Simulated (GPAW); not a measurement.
Consider LaS (Fm-3m).

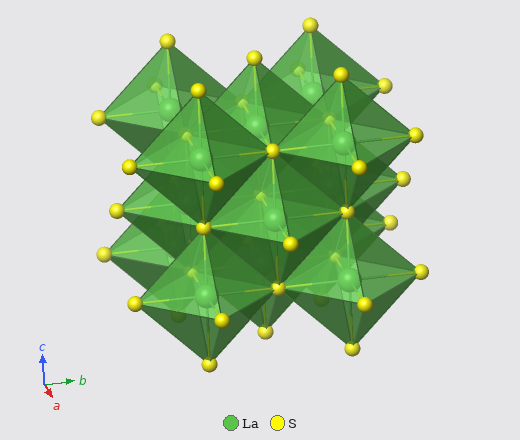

The structure (lanthanum green, sulfur yellow). Some periodic images of atoms are drawn too.

```
La S
1.0
     0.00000    2.92700    2.92700
     2.92700    0.00000    2.92700
     2.92700    2.92700    0.00000
La S
1 1
Direct
  0.00000 0.00000 0.00000
  0.50000 0.50000 0.50000
```

Absorber: atom 2, with 6 La at 2.93 Å (octahedral, site symmetry m-3m). Method: GPAW, LDA, excited-electron core hole (neutral cell), 12-atom cell with 7.2 Å between holes, 4×4×3 k points, dipole transitions, Gaussian full width 0.9 eV up to 4 eV, rising linearly to 3.5 eV at 25 eV, without spin-orbit coupling.

Q: Where do the maxima of the S K edge fall?

Main maxima up to 24 eV above the zero (height): 2.5 eV (2.65), 6.3 eV (1.77) and 16.1 eV (0.88). A K edge sees empty p states on the absorber. The total-energy difference is 2474.26 eV. One term is added: -16.82 eV, since the hole is spin-paired here and a spin-polarised one costs that much less in the free atom (computed apart). The photon energy is then 2457.44 eV. The functional leaves an error in such absolute values: in the free atom LDA prices this hole 9.1 eV below PBE (computed apart), and PBE is itself good to a few eV.

The S K spectrum (energy from the lowest empty level; intensity scaled to a mean of 1 over the first 20 eV):

| E (eV) | intensity |
| --- | --- |
| -2.0 | 0.00 |
| -0.5 | 0.04 |
| 1.0 | 0.58 |
| 2.5 | 2.65 |
| 4.0 | 1.22 |
| 5.5 | 1.26 |
| 7.0 | 1.42 |
| 8.5 | 0.79 |
| 10.0 | 0.60 |
| 11.5 | 0.75 |
| 13.0 | 0.82 |
| 14.5 | 0.79 |
| 16.0 | 0.88 |
| 17.5 | 0.83 |
| 19.0 | 0.83 |
| 20.5 | 0.93 |
| 22.0 | 1.10 |
| 23.5 | 1.36 |
| 25.0 | 1.39 |
| 26.5 | 1.11 |
| 28.0 | 0.86 |

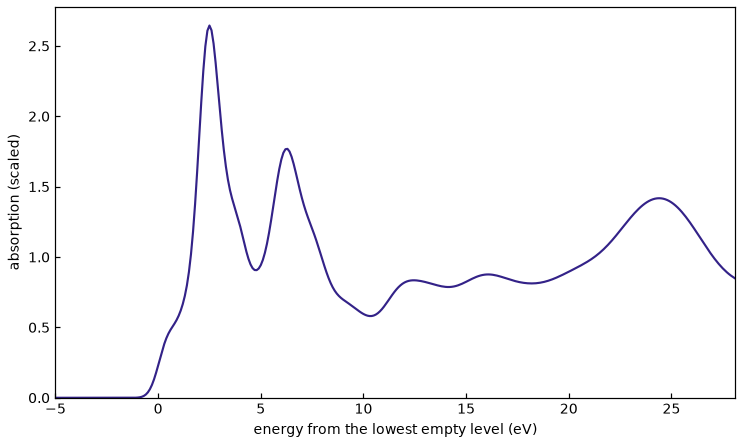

The S K edge.

The primitive cell holds an odd number of electrons, so a spin-paired run has to come out metallic; that is right for a metal, but some such compounds are magnetic or distorted insulators. The mesh is coarse (0.31 Å⁻¹ between points), so small maxima may be mesh ripples. The structure is a published determination, not relaxed.

What the underlying runs cost (GPAW, LDA, LaS, cutoff 430 eV), all on 4 MPI ranks of Intel Xeon Platinum 8559C (Emerald Rapids), shared host:

| run | atoms | k-mesh | spectrum's k-mesh | empty bands | core hole | wall time |
| --- | --- | --- | --- | --- | --- | --- |
| SCF | 2 | 7×7×7 | – | – | – | 8.6 s |
| core-level spectrum | 12 | 3×3×3 | 4×4×3 | 211 | XCH | 9.7 min |

[Banner, clock and machine lines of the logs are left out without a mark of their own.]

[Logs are printed without paths, hosts, clocks, repeated set-up lines and the standing remarks that a program may print on its own settings, such as how far it seeks lower states.]

[Hosts, paths, dates, database ids (printed as entryN), source tags and the programs' standing remarks are cut or masked in the printed files.]

[Lists of maxima count a maximum above −3 eV only where it reaches 4 % of the highest in the window and stands out from its surroundings by 2 % of it (1.5 % where it reaches 55 %); shoulders and weaker maxima are passed over, and of the rest the first, up to two pre-edge ones and the few strongest are named.]
